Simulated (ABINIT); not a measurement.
# Ag3SI (Pm-3m): G0W0 with ABINIT, start to end

Aim: the G0W0 gap of Ag3SI (Pm-3m) on PBEsol with spin-orbit coupling, step by step.

Method: PBEsol and many-body steps on it, plane waves, in ABINIT 10.8.3.

## (1) Starting point

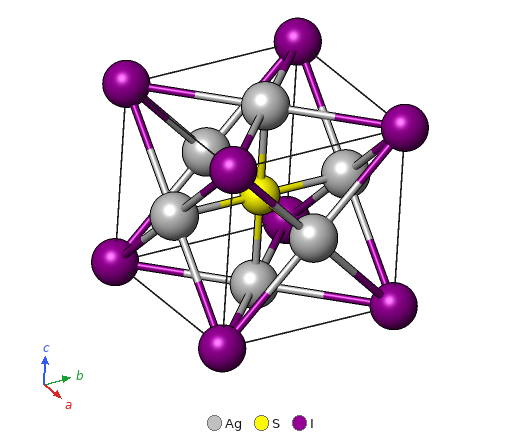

The cell as given, from a free direction (silver light grey, sulfur yellow, iodine purple). Some periodic images of atoms are drawn too.

The cell and positions come from the Crystallography Open Database and are kept as given unless a step says otherwise.

## (2) Ground state

This step: ABINIT 10.8.3; DFT, PBEsol with spin-orbit coupling, plane waves, norm-conserving pseudopotentials.

The ground-state density comes first.

The input, run.abi:

```
acell 3*1.0 Angstrom
rprim 
  4.890000000000 0.000000000000 0.000000000000
  0.000000000000 4.890000000000 0.000000000000
  0.000000000000 0.000000000000 4.890000000000
ntypat 3
znucl 47 16 53
natom 5
typat 1 1 1 2 3
xred 
  0.500000000000 0.500000000000 0.000000000000
  0.000000000000 0.500000000000 0.500000000000
  0.500000000000 0.000000000000 0.500000000000
  0.500000000000 0.500000000000 0.500000000000
  0.000000000000 0.000000000000 0.000000000000
pp_dirpath "pseudos"
pseudos "Ag.upf, S.upf, I.upf"
ecut 37
nspinor 2
ngkpt 4 4 4
nshiftk 1
shiftk 0 0 0
kptopt 1
chksymbreak 0
nband 82
occopt 1
tolvrs 1e-10
nstep 60
prtwf 0
optforces 0
optstress 0
indata_prefix "in"
outdata_prefix "out"
tmpdata_prefix "tmp"
```

On the command line:

```
> OMP_NUM_THREADS=1 mpirun -n 4 abinit run.abi > log
```

Numbers of over 12 decimals in the logs are rounded to 6 here.

What it wrote:

```text
.Version 10.8.3 of ABINIT. v10.8.2 released Aug 2026.

 Symmetries : space group Pm -3 m (#221); Bravais cP (primitive cubic)
================================================================================
 Values of the parameters that define the memory need of the present run
     intxc =       0    ionmov =       0      iscf =       7    lmnmax =      18
     lnmax =      18     mgfft =      54  mpssoang =       5    mqgrid =    3001
     natom =       5  nloc_mem =       1    nspden =       1   nspinor =       2
    nsppol =       1      nsym =      48    n1xccc =    2501    ntypat =       3
    occopt =       1   xclevel =       2
-    mband =          82        mffmem =           1         mkmem =           3
       mpw =        8496          nfft =      157464          nkpt =          10
================================================================================
  Rough estimation (10% accuracy) of disk space for files :
================================================================================

--------------------------------------------------------------------------------
------------- Echo of variables that govern the present computation ------------
--------------------------------------------------------------------------------
 -outvars: echo values of preprocessed input variables --------
            acell      1.8897261259E+00  1.8897261259E+00  1.8897261259E+00 Bohr

      chksymbreak           0
             ecut      3.70000000E+01 Hartree
-          fftalg         312

              ixc     -116133
              kpt      0.00000000E+00  0.00000000E+00  0.00000000E+00
                       2.50000000E-01  0.00000000E+00  0.00000000E+00
                       5.00000000E-01  0.00000000E+00  0.00000000E+00
                       2.50000000E-01  2.50000000E-01  0.00000000E+00
                       5.00000000E-01  2.50000000E-01  0.00000000E+00
                       5.00000000E-01  5.00000000E-01  0.00000000E+00
                       2.50000000E-01  2.50000000E-01  2.50000000E-01
                       5.00000000E-01  2.50000000E-01  2.50000000E-01
                       5.00000000E-01  5.00000000E-01  2.50000000E-01
                       5.00000000E-01  5.00000000E-01  5.00000000E-01
         kptrlatt        4    0    0      0    4    0      0    0    4
          kptrlen      3.69630430E+01
P           mkmem           3
            natom           5
            nband          82
            ngfft          54      54      54
             nkpt          10
          nspinor           2
            nstep          60
             nsym          48
           ntypat           3
              occ      1.000000  1.000000  1.000000  1.000000  1.000000  1.000000
                       1.000000  1.000000  1.000000  1.000000  1.000000  1.000000
                       1.000000  1.000000  1.000000  1.000000  1.000000  1.000000
                       1.000000  1.000000  1.000000  1.000000  1.000000  1.000000
                       1.000000  1.000000  1.000000  1.000000  1.000000  1.000000
                       1.000000  1.000000  1.000000  1.000000  1.000000  1.000000
                       1.000000  1.000000  1.000000  1.000000  1.000000  1.000000
                       1.000000  1.000000  1.000000  1.000000  1.000000  1.000000
                       1.000000  1.000000  1.000000  1.000000  1.000000  1.000000
                       1.000000  1.000000  1.000000  1.000000  1.000000  1.000000
                       1.000000  1.000000  1.000000  1.000000  1.000000  1.000000
                       1.000000  1.000000  1.000000  1.000000  0.000000  0.000000
                       0.000000  0.000000  0.000000  0.000000  0.000000  0.000000
                       0.000000  0.000000  0.000000  0.000000
        optforces           0
        optstress           0
            prtwf           0
            rprim      4.8900000000E+00  0.0000000000E+00  0.0000000000E+00
                       0.0000000000E+00  4.8900000000E+00  0.0000000000E+00
[...]
spgroup         221

           tolvrs      1.00000000E-10

             xred      5.0000000000E-01  5.0000000000E-01  0.0000000000E+00
[...]
znucl       47.00000   16.00000   53.00000

================================================================================

 chkinp: Checking input parameters for consistency.

================================================================================
== DATASET  1 ==================================================================
-   mpi_nproc: 4, omp_nthreads: 1 (-1 if OMP is not activated)

--- !DatasetInfo
iteration_state: {dtset: 1, }
dimensions: {natom: 5, nkpt: 10, mband: 82, nsppol: 1, nspinor: 2, nspden: 1, mpw: 8496, }
cutoff_energies: {ecut:  37.0, pawecutdg:  -1.0, }
electrons: {nelect:   7.00000000E+01, charge:   0.00000000E+00, occopt:   1.00000000E+00, tsmear:   1.00000000E-02, }

 Real(R)+Recip(G) space primitive vectors, cartesian coordinates (Bohr,Bohr^-1):
 R(1)=  9.2407608  0.0000000  0.0000000  G(1)=  0.1082162  0.0000000  0.0000000
 R(2)=  0.0000000  9.2407608  0.0000000  G(2)=  0.0000000  0.1082162  0.0000000
 R(3)=  0.0000000  0.0000000  9.2407608  G(3)=  0.0000000  0.0000000  0.1082162
 Unit cell volume ucvol=  7.8908389E+02 bohr^3
 Angles (23,13,12)=  9.00000000E+01  9.00000000E+01  9.00000000E+01 degrees

[...]
nprojso     4     4     0
  pspatm : epsatm=   18.13292851
         --- l  ekb(1:nproj) -->
[...]
1    4.049696    0.759630    0.008283    0.000022
             2    4.195355    0.725136    0.003540    0.000041
  spin-orbit 1   -0.423511    0.212177    0.050604   -0.000498
  spin-orbit 2    0.305102   -0.042863    0.013963   -0.001077
 pspatm: atomic psp has been read  and splines computed

   7.68821920E+03                                ecore*ucvol(ha*bohr**3)
--------------------------------------------------------------------------------

_setup2: Arith. and geom. avg. npw (full set) are    8474.891    8474.874

================================================================================

--- !BeginCycle
iteration_state: {dtset: 1, }
solver: {iscf: 7, nstep: 60, nline: 4, wfoptalg: 0, }
tolerances: {tolvrs: 1.00E-10, }

     iter   Etot(hartree)      deltaE(h)  residm     vres2
 ETOT  1  -485.84563889489    -4.858E+02 1.641E-01 4.922E+03
 ETOT  2  -486.94890239675    -1.103E+00 6.679E-02 8.545E+03
 ETOT  3  -488.47054955685    -1.522E+00 1.633E-02 9.643E+02
 ETOT  4  -488.56961234162    -9.906E-02 1.140E-02 3.418E+02
 ETOT  5  -488.61595798456    -4.635E-02 3.410E-03 5.481E+01
 ETOT  6  -488.62426881723    -8.311E-03 5.674E-03 1.435E+00
 ETOT  7  -488.62441343556    -1.446E-04 7.364E-04 6.506E-01
 ETOT  8  -488.62447957370    -6.614E-05 6.036E-04 2.404E-01
 ETOT  9  -488.62452062796    -4.105E-05 7.929E-05 9.674E-05
 ETOT 10  -488.62452067295    -4.500E-08 1.082E-04 1.337E-05
 ETOT 11  -488.62452067511    -2.158E-09 3.476E-05 6.154E-07
 ETOT 12  -488.62452067510     1.478E-11 5.058E-05 6.597E-08
 ETOT 13  -488.62452067518    -8.538E-11 1.611E-05 3.030E-10
 ETOT 14  -488.62452067516     1.728E-11 4.754E-05 3.915E-12

 At SCF step   14       vres2   =  3.92E-12 < tolvrs=  1.00E-10 =>converged.

--- !ResultsGS
iteration_state: {dtset: 1, }
comment   : Summary of ground state results
lattice_vectors:
- [  9.2407608,   0.0000000,   0.0000000, ]
- [  0.0000000,   9.2407608,   0.0000000, ]
- [  0.0000000,   0.0000000,   9.2407608, ]
lattice_lengths: [   9.24076,    9.24076,    9.24076, ]
lattice_angles: [ 90.000,  90.000,  90.000, ] # degrees, (23, 13, 12)
lattice_volume:   7.8908389E+02
convergence: {deltae:  1.728E-11, res2:  3.915E-12, residm:  4.754E-05, diffor:  0.000E+00, }
etotal    :  -4.88624521E+02
entropy   :   0.00000000E+00
fermie    :   2.18357014E-01
cartesian_stress_tensor: null
pressure_GPa: null
xred      :
- [  5.0000E-01,   5.0000E-01,   0.0000E+00, Ag]
- [  0.0000E+00,   5.0000E-01,   5.0000E-01, Ag]
- [  5.0000E-01,   0.0000E+00,   5.0000E-01, Ag]
- [  5.0000E-01,   5.0000E-01,   5.0000E-01,  S]
- [  0.0000E+00,   0.0000E+00,   0.0000E+00,  I]
cartesian_forces: null
force_length_stats: {min: null, max: null, mean: null, }

 Integrated electronic density in atomic spheres:
 ------------------------------------------------
 Atom  Sphere_radius  Integrated_density
[...]
================================================================================

 ----iterations are completed or convergence reached----

 Mean square residual over all n,k,spin=   94.704E-09; max=  47.538E-06
 reduced coordinates (array xred) for    5 atoms
       0.500000000000      0.500000000000      0.000000000000
       0.000000000000      0.500000000000      0.500000000000
       0.500000000000      0.000000000000      0.500000000000
       0.500000000000      0.500000000000      0.500000000000
       0.000000000000      0.000000000000      0.000000000000
 rms dE/dt=  0.0000E+00; max dE/dt=  0.0000E+00; dE/dt below (all hartree)
    1       0.000000000000      0.000000000000      0.000000000000
    2       0.000000000000      0.000000000000      0.000000000000
    3       0.000000000000      0.000000000000      0.000000000000
    4       0.000000000000      0.000000000000      0.000000000000
    5       0.000000000000      0.000000000000      0.000000000000

 cartesian coordinates (angstrom) at end:
    1      2.445000     2.445000     0.000000
    2      0.000000     2.445000     2.445000
    3      2.445000     0.000000     2.445000
    4      2.445000     2.445000     2.445000
    5      0.000000     0.000000     0.000000
 length scales=  1.889726125908  1.889726125908  1.889726125908 bohr
              =  1.000000000000  1.000000000000  1.000000000000 angstroms
 prteigrs : about to open file out_EIG
 Fermi (or HOMO) energy (hartree) =   0.21836   Average Vxc (hartree)=  -0.38949
 Eigenvalues (hartree) for nkpt=  10  k points:
 kpt#   1, nband= 82, wtk=  0.01563, kpt=  0.0000  0.0000  0.0000 (reduced coord)
  -3.12951   -3.12951   -3.12947   -3.12947   -3.12947   -3.12947   -1.92000   -1.92000
  -1.92000   -1.92000   -1.91978   -1.91978   -1.73359   -1.73359   -1.73322   -1.73322
  -1.73322   -1.73322   -1.73068   -1.73068   -1.73068   -1.73068   -1.73065   -1.73065
  -0.29871   -0.29871   -0.23467   -0.23467    0.04937    0.04937    0.04937    0.04937
   0.05187    0.05187    0.06376    0.06376    0.06707    0.06707    0.06707    0.06707
   0.06783    0.06783    0.06783    0.06783    0.07658    0.07658    0.07658    0.07658
   0.09095    0.09095    0.09240    0.09240    0.09240    0.09240    0.09294    0.09294
   0.10911    0.10911    0.10911    0.10911    0.10914    0.10914    0.10975    0.10975
   0.12780    0.12780    0.15928    0.15928    0.15928    0.15928    0.23643    0.23643
   0.28336    0.28336    0.28336    0.28336    0.48621    0.48621    0.48622    0.48626
   0.48833    0.49539
 prteigrs : prtvol=0 or 1, do not print more k-points.

--- !EnergyTerms
iteration_state     : {dtset: 1, }
comment             : Components of total free energy in Hartree
kinetic             :  1.66286865152390E+02
hartree             :  1.58149603073529E+02
xc                  : -7.61472555586140E+01
Ewald energy        : -2.79930285523685E+02
psp_core            :  9.74322154082127E+00
local_psp           : -4.63819630852646E+02
non_local_psp       : -2.90703850695821E+00
total_energy        : -4.88624520675163E+02
total_energy_eV     : -1.32961505613492E+04
band_energy         : -4.83825233177150E+01

== END DATASET(S) ==============================================================
================================================================================

 -outvars: echo values of variables after computation  --------
           etotal     -4.8862452068E+02
            nband          82
             nkpt          10
          spgroup         221
 [... the other variables as echoed above ...]

 Calculation completed.
```

The job ended after 7.9 min (4 MPI ranks of Arm Neoverse V1, shared host; peak memory 0.68 GiB).

This step gave:

* total energy: -13296.1506 eV
* gap: 0.4917 eV
* k of the valence top: 0.5, 0.5, 0
* k of the conduction bottom: 0, 0, 0
* least direct gap: 0.7132 eV

The gap is indirect, with the least direct gap 0.22 eV higher.

(Part 1 of 3 ends here.)

[Paths, hosts, dates, memory and timing lines, banners, echoed tables and standing remarks are left out of the program output.]

[Logs are printed without paths, hosts, clocks, repeated set-up lines and the standing remarks that a program may print on its own settings, such as how far it seeks lower states.]

[Runs of the session that timed out or met a known fault of the program may be left out.]

[Hosts, paths, dates, database ids (printed as entryN), source tags and the programs' standing remarks are cut or masked in the printed files.]

[G0W0 gaps are taken among the corrected bands and points alone; a level outside them can change the order at an edge.]

[Where the unnamed code stands beside ABINIT at settings called matched, ABINIT's density can come from a denser mesh and the files from another edition; pairs whose starting gaps differed by over 0.03 eV were left out, so agreement reads better than it is.]
